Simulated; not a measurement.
**Mo: single-point calculation**

System: Mo (Im-3m, 8 atoms in the cell).
Method: DFT PBEsol, scalar-relativistic, plane waves, PAW, no spin polarisation.

The structure derives from an entry of the Crystallography Open Database. It belongs to a series of runs on one base structure; here: the relaxed cell repeated 8 times. Figures and captions count atoms from 1; the log counts them from 0 in places.

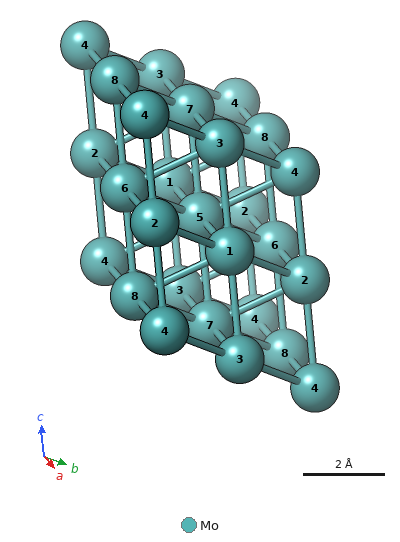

Figure 1. The input geometry (ball-and-stick view of the cell of the calculation, seen slightly off an axis; atoms are numbered from 1 in the order of the input). An atom can appear more than once, as a periodic image.

**Key numbers**

```json
{"quantity": "outcome", "value": "converged"}
{"quantity": "space group (tolerance 0.01 Å)", "value": "Im-3m (229)"}
{"quantity": "electrons treated", "value": "112"}
{"quantity": "free energy", "value": "−39179.8206 eV"}
{"quantity": "Fermi energy", "value": "21.464 eV"}
{"quantity": "gap on the k-point mesh", "value": "none (metallic)"}
{"quantity": "pressure", "value": "−0.08 GPa"}
{"quantity": "largest force (length of the vector)", "value": "under 0.001 eV/Å"}
{"quantity": "hardware", "value": "2 threads of Arm Neoverse V2, 24 GiB of memory available, shared host"}
{"quantity": "wall time", "value": "8.9 s (CPU time 18 s)"}
{"quantity": "peak memory", "value": "0.51 GiB"}
```

**Input**
```yaml
crystal:
  lattice:
    - [3.1293068543, 3.1293068543, 3.1293068543]
    - [-3.1293068543, -3.1293068543, 3.1293068543]
    - [3.1293068543, -3.1293068543, -3.1293068543]
  atoms:
    - { symbol: Mo, position: [0.0, 0.5, 0.5] }
    - { symbol: Mo, position: [0.0, 0.0, 0.5] }
    - { symbol: Mo, position: [0.0, 0.5, 0.0] }
    - { symbol: Mo, position: [0.0, 0.0, 0.0] }
    - { symbol: Mo, position: [0.5, 0.5, 0.5] }
    - { symbol: Mo, position: [0.5, 0.0, 0.5] }
    - { symbol: Mo, position: [0.5, 0.5, 0.0] }
    - { symbol: Mo, position: [0.5, 0.0, 0.0] }
basis:
  ecutwfc: 420
kpoints:
  mp_grid: { grid: [8, 8, 8] }
hamiltonian:
  xc: pbesol
scf:
  occupations: { method: gaussian, width: 0.15 }
output:
  forces: true
  stress: true
  eigenvalues: true
  write_density: true
  write_potential: true
  elf: true
  volumetric_format: npy
```

Launched with:
```bash
dft run input.yaml --threads 2 --pin off --max-ram 5120MiB --backend cpu --events-out ev --progress --plain --runs-dir out
```

**Output**
```
Engine: dft, aarch64-unknown-linux-gnu
Pseudopotentials: kind: paw
Pseudopotential: Mo, paw, valence charge 14, recommended cutoff 420 eV (normal), Mo.paw
Functional definition: PBEsol
  exchange = pbesol_x
  correlation = pbesol_c
Crystal: 8 atoms, lattice volume = 122.576 Å³
Basis set: ecut = 420 eV, 2347 PW (Γ), exchange–correlation on 80×80×80 points (8 copies of the dense FFT grid, shifted against one another)
Bands: 68, of which v1, the nominal top of the filled ones, is band 56 counted from 1 (55 counted from 0)
Symmetry: 384 space group operations
Space group: Im-3m (ITA 229), of the structure as read, at distance tolerance 5.0e-5 Å
k-points: 29 of 512
Non-local potential: Mo, projectors of the file, l = 0: 3, l = 1: 2, l = 2: 2, l = 3: 1
PAW form: soft (Blöchl's): semilocal exchange-correlation on the pseudo side does not see the compensation charge
PAW frozen core: Mo, regenerated for the run's functional, and the local potential with it (the file was generated under x = pbe(κ = 0.804, μ = 0.2195149727645171), c = pbe(β = 0.06672455060314922))
PAW one-centre angular grid: Mo, 590 points (default); XC on 64 Gauss nodes
Initial density: superposition of atomic densities (neutral atoms: chi_scale 0, normalization atom), corrected by the library's trained network
Initial wavefunctions: pseudopotential atomic-orbital guess
Functional: x = pbesol(κ = 0.804, μ = 0.12345679012345678), c = pbesol(β = 0.046)
SCF iter   1: F=—  HF=-39179.827536 eV  |F-HF|=—  |Δ(HF+E_count)|=         —  Δρ=5.48e-3  dr2=2.51e-2  ethr=1.77e-3  ⟨swp⟩=4.3  Hψ=6314  notcnv=0
preconditioner: auto → Kerker (q_TF=auto, 2.688 Å⁻¹)  [metal: Δε(μ)=0.006 eV  Ē_g=4.421 eV  σ=0.150 eV  W_gap=0.02  n_scr=42 (ndim 8)  ℏωp=23.2 eV  f_vac=0.000  D(μ)=4.11/eV (n_scr^D=42)]
SCF iter   2: F=—  HF=-39179.822817 eV  |F-HF|=—  |Δ(HF+E_count)|=   4.72e-3  Δρ=2.92e-3  dr2=6.62e-3  ethr=2.24e-5  ⟨swp⟩=2.5  Hψ=3435  notcnv=0
SCF iter   3: F=—  HF=-39179.820651 eV  |F-HF|=—  |Δ(HF+E_count)|=   2.17e-3  Δρ=2.82e-4  dr2=5.54e-5  ethr=5.91e-6  ⟨swp⟩=2.0  Hψ=2548  notcnv=0
SCF iter   4: F=—  HF=-39179.820621 eV  |F-HF|=—  |Δ(HF+E_count)|=   3.04e-5  Δρ=4.76e-5  dr2=1.46e-6  ethr=4.94e-8  ⟨swp⟩=2.8  Hψ=3345  notcnv=0
iter 5 did not close the SCF: its close was put off for the readings that it lacked (scf_convergence_deferred on its scf_iter line)
SCF iter   5: F=-39179.820621 eV  HF=-39179.820621 eV  |F-HF|=1.78e-9  |Δ(HF+E_count)|=   3.65e-8  Δρ=7.05e-6  dr2=1.72e-8  ethr=1.30e-9  ⟨swp⟩=1.1  Hψ=1901  notcnv=0
SCF iter   6: F=-39179.820621 eV  HF=-39179.820621 eV  |F-HF|=9.46e-11  |Δ(HF+E_count)|=   4.94e-9  Δρ=1.20e-6  dr2=4.05e-10  ethr=1.53e-11  ⟨swp⟩=7.2  Hψ=10498  notcnv=0
SCF 1 converged in 6 iterations: F = -39179.820621 eV  dr2 = 4.05e-10
  greatest PAW one-centre occupation: 0.999 electrons in one spin orbital (limit 2), on the Mo atom at site 7 (counted from 0), in its partial waves of l = 0
```

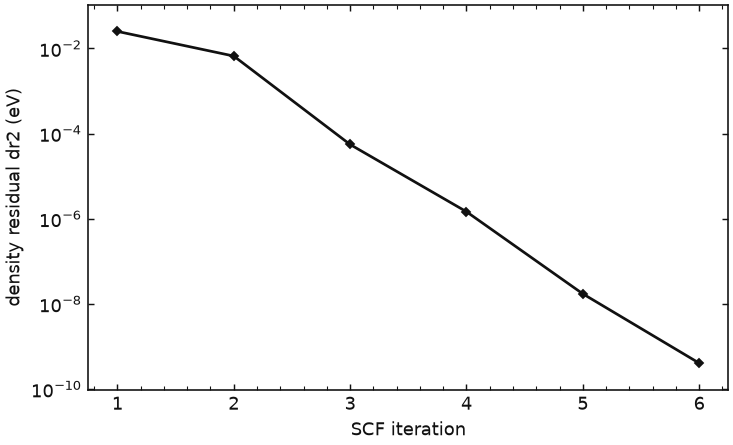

Figure 2. Convergence of the self-consistent field: density residual dr2 against the SCF iteration. The residual falls at every step.

```
SCF converged after 6 iterations
Free energy (F): -39179.820621 eV
Harris-Foulkes:  -39179.820621 eV  (|F-HF|=9.46e-11)
Internal energy: -39179.775174 eV  (E = F + TS)
E sigma→0 (E₀):  -39179.797897 eV
Entropy (-TS):   -0.045446 eV (-5.681 meV/atom)
Fermi energy:    21.464430 eV
--- Per-component energies (eV) ---
  E_band       = -396.874732
  E_kinetic    = 3533.318793
  E_local      = -6165.746632  (includes V_loc(G=0)·N_el)
  E_nonlocal   = 1156.664729
  E_hartree    = 2035.826131
  E_xc         = -1461.802906
  E_vxc        = -1831.185925  (∫ρ·V_xc dr)
  E_paw        = -25150.771128  (= ΣΔE_a)
  E_vpaw       = -1161.578620  (= ΣTr[D̂ρ^β])
  E_aug_tail   = 0.000329  (compensation charges beyond the density's cutoff)
  E_ewald      = -13128.938886
  E_core_change = 1.674395  (= ΣΔE_core)
  E_smearing   = -0.045446  (= −TS)
  E_closure    = 0.000000  (closes the sum)
  Σ components = -39179.820621   (vs F -39179.820621, Δ=0.00e0)
--- Forces (eV/Å), atoms counted from 1 ---
  atom   1  Mo    -0.00000000     0.00000000    -0.00000000
  atom   2  Mo     0.00000000     0.00000000    -0.00000000
  atom   3  Mo    -0.00000000     0.00000000     0.00000000
  atom   4  Mo    -0.00000000     0.00000000     0.00000000
  atom   5  Mo     0.00000000     0.00000000     0.00000000
  atom   6  Mo     0.00000000     0.00000000     0.00000000
  atom   7  Mo     0.00000000    -0.00000000     0.00000000
  atom   8  Mo     0.00000000     0.00000000    -0.00000000
  max |Σ_I F_I| component: 2.10e-29 eV/Å
--- Stress (GPa, compression-positive) ---
       -0.075943       0.000000      -0.000000
        0.000000      -0.075943       0.000000
       -0.000000      -0.000000      -0.075943
  P = ⅓ Tr σ = -0.0759 GPa (-0.759 kbar)
--- Band table (eV; the first three rows and the last of 29) ---
  k-point 0: bands = ["-39.7280", "-39.4391", "-39.4391", "-39.4391", "-39.4391", "-39.4391", "-39.4391", "-39.2373", "-14.4629", "-14.4629", "-14.4629", "-14.4629", "-14.4629", "-14.4629", "-13.9916", "-13.9916", "-13.9916", "-13.4363", "-13.4363", "-13.4363", "-13.4363", "-13.4363", "-13.4363", "-12.9739", "-12.9739", "-12.9739", "-12.9739", "-12.9739", "-12.9739", "-12.9603", "-12.9603", "-12.9603", "14.1279", "15.8482", "15.8482", "16.0017", "16.0017", "16.0017", "16.0017", "16.0017", "16.0017", "17.9647", "17.9647", "17.9647", "17.9647", "17.9647", "17.9647", "20.0655", "20.0655", "20.0655", "23.1427", "23.1427", "23.1427", "23.1427", "23.1427", "23.1427", "23.1497", "23.1497", "23.1980", "23.1980", "23.1980", "23.1980", "23.1980", "23.1980", "23.8424", "23.8424", "23.8424", "23.8424"]
  k-point 1: bands = ["-39.7173", "-39.4503", "-39.4391", "-39.4391", "-39.4391", "-39.4391", "-39.4315", "-39.2451", "-14.4457", "-14.4317", "-14.4317", "-14.4317", "-14.4317", "-14.4095", "-14.0102", "-13.9714", "-13.9550", "-13.4584", "-13.4492", "-13.4492", "-13.4492", "-13.4492", "-13.4189", "-13.0218", "-13.0150", "-12.9973", "-12.9973", "-12.9973", "-12.9973", "-12.9791", "-12.9733", "-12.9608", "14.3052", "15.9566", "15.9910", "16.0701", "16.1395", "16.1414", "16.1414", "16.1414", "16.1414", "18.0211", "18.0211", "18.0211", "18.0211", "18.0297", "18.1436", "19.9644", "20.0487", "20.2329", "21.9100", "22.3652", "22.3652", "22.3652", "22.3652", "22.5287", "22.8878", "22.9996", "23.1522", "23.1677", "23.1677", "23.1677", "23.1677", "23.3110", "23.7850", "24.1770", "24.1770", "24.1770"]
  k-point 2: bands = ["-39.6866", "-39.4823", "-39.4392", "-39.4392", "-39.4392", "-39.4392", "-39.4099", "-39.2673", "-14.3962", "-14.3476", "-14.3476", "-14.3476", "-14.3476", "-14.2557", "-14.0630", "-13.9135", "-13.8500", "-13.5211", "-13.4913", "-13.4913", "-13.4913", "-13.4913", "-13.3690", "-13.1948", "-13.1310", "-13.0518", "-13.0518", "-13.0518", "-13.0518", "-13.0325", "-12.9718", "-12.9622", "14.8025", "16.2352", "16.2576", "16.4140", "16.4972", "16.5338", "16.5338", "16.5338", "16.5338", "18.1667", "18.1667", "18.1667", "18.1667", "18.2195", "18.6727", "19.6892", "19.9711", "20.4762", "20.7264", "21.2368", "21.2368", "21.2368", "21.2368", "21.4860", "22.2084", "22.6996", "23.0333", "23.0333", "23.0333", "23.0333", "23.1445", "23.1685", "23.5356", "23.6401", "23.8750", "24.2257"]
  k-point 28: bands = ["-39.4634", "-39.4634", "-39.4634", "-39.4634", "-39.4634", "-39.4634", "-39.4161", "-39.4161", "-13.7684", "-13.7684", "-13.7684", "-13.7684", "-13.7684", "-13.7684", "-13.7243", "-13.7243", "-13.7243", "-13.7243", "-13.7243", "-13.7243", "-13.4677", "-13.4677", "-13.4677", "-13.4677", "-13.4677", "-13.4677", "-13.4677", "-13.4677", "-13.4677", "-13.4677", "-13.4677", "-13.4677", "17.6596", "17.6596", "17.6596", "17.6596", "17.6596", "17.6596", "18.6789", "18.6789", "18.6789", "18.6789", "18.6789", "18.6789", "18.7935", "18.7935", "18.7935", "18.7935", "18.7935", "18.7935", "20.8313", "20.8313", "20.8313", "20.8313", "20.8313", "20.8313", "20.8313", "20.8313", "20.8313", "20.8313", "20.8313", "20.8313", "22.3661", "22.3661", "22.3661", "22.3661", "22.3661", "22.3661"]
```

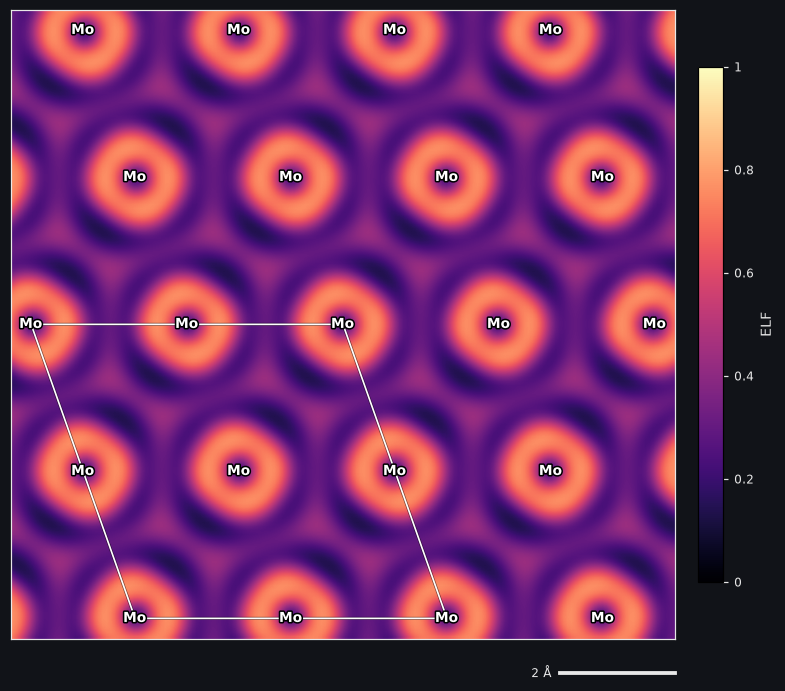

Figure 3. ELF on the (010) plane of the calculation cell. Atoms in the plane: Mo. Mo–Mo (2.71 Å): the ELF is about 0.30 at the midpoint; no shared electron pair. The strong features right at Mo lie inside the PAW spheres (semicore, d or f shells) and say nothing about bonding. The fields are those of the smooth PAW valence density.

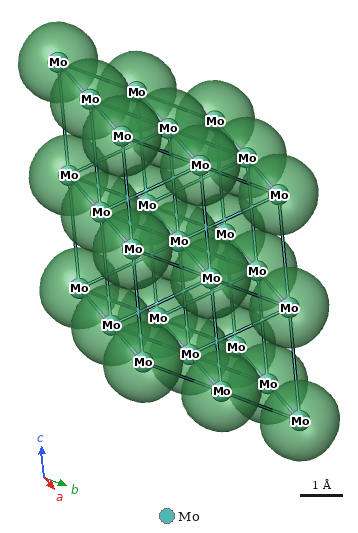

Figure 4. Isosurface of the valence pseudo-density at 0.8 e/Å³ (green), seen slightly off an axis. Sticks mark near contacts. The outline is the calculation cell. At this value the density breaks into separate islands; it holds about 70 % of the electrons treated as valence (semicore included). It is pinched off along the Mo–Mo (2.71 Å) contacts. On the grid the lowest density along these lines, outside the cores, is 0.39 e/Å³ (Mo–Mo, 2.71 Å).
